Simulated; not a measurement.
# Charge states of V_O(1) in SnP₂O₇

An O vacancy (V_O(1)) in SnP₂O₇ (P1̄), in a supercell of 80 atoms, by PBEsol. The number in brackets tells inequivalent sites apart, in the order of the run's input. Formation energies are given with chemical potentials of the pure elements. For O this is the O-rich limit, where the defect costs the most; other conditions shift all charge states alike. The solid line is the lowest formation energy, dotted lines continue each charge state, and the slope is the charge.

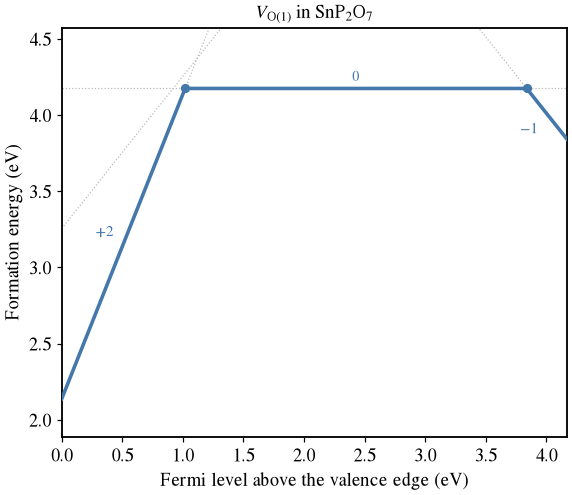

As the Fermi level rises through the gap, the lowest state goes +2 → 0 → −1. The transition levels are ε(+2/0) = 1.02 eV and ε(0/−1) = 3.84 eV above the valence edge. +1 is never the lowest state: the defect goes from +2 straight to 0, which is called negative-U behaviour.

Charge states from +2 to −1 were run. The corrections for finite cell size reach 0.76 eV. The gap of 4.17 eV is that of PBEsol, which is as a rule too small; with a hybrid functional levels can move by an eV or more too. The host's structure is taken as given; whether SnP₂O₇ has it at room conditions isn't tested.

Values given without a source come from calculations.

Wall times in the study that this comes from, which may hold more runs than are used here, all on 4 threads of Arm Neoverse V2, shared host:

| run | level | formula | atoms | charge | k-mesh | cutoff | runs | wall time |
| --- | --- | --- | --- | --- | --- | --- | --- | --- |
| relaxation of atoms | PBEsol, spin-polarised | Sn8P16O55 | 79 | -1 | 1×1×1 | 420 eV | 1 | 7.7 min |
| relaxation of atoms | PBEsol | Sn8P16O55 | 79 | 0 | 1×1×1 | 420 eV | 1 | 2.9 min |
| relaxation of atoms | PBEsol, spin-polarised | Sn8P16O55 | 79 | +1 | 1×1×1 | 420 eV | 1 | 7 min |
| relaxation of atoms | PBEsol | Sn8P16O55 | 79 | +2 | 1×1×1 | 420 eV | 1 | 5 min |
| relaxation of atoms | PBEsol | SnP2O7 | 80 | 0 | 1×1×1 | 420 eV | 1 | 32 s |
| SCF and bands | PBEsol | SnP2O7 | 20 | 0 | 6×5×4 | 420 eV | 2 | 2.4 min each |
| SCF and fields at the nuclei, from a saved state | PBEsol, spin-polarised | Sn8P16O55 | 79 | -1 | 2×2×2 | 420 eV | 1 | 4.8 min |
| SCF, from a saved state | PBEsol | Sn8P16O55 | 79 | 0 | 2×2×2 | 420 eV | 4 | 2.2 to 2.4 min each |
| SCF and fields at the nuclei, from a saved state | PBEsol, spin-polarised | Sn8P16O55 | 79 | +1 | 2×2×2 | 420 eV | 1 | 5.4 min |
| SCF, from a saved state | PBEsol | Sn8P16O55 | 79 | +2 | 2×2×2 | 420 eV | 1 | 2.3 min |
| SCF | PBEsol | SnP2O7 | 80 | 0 | 2×2×2 | 420 eV | 1 | 1.7 min |
| place-levels (post-processing) | PBEsol | Sn8P16O55 | 79 | 0 | – | – | 1 | 0.47 s |

Each time is that of one step. Some steps read the files of earlier runs, which need not all be listed here.
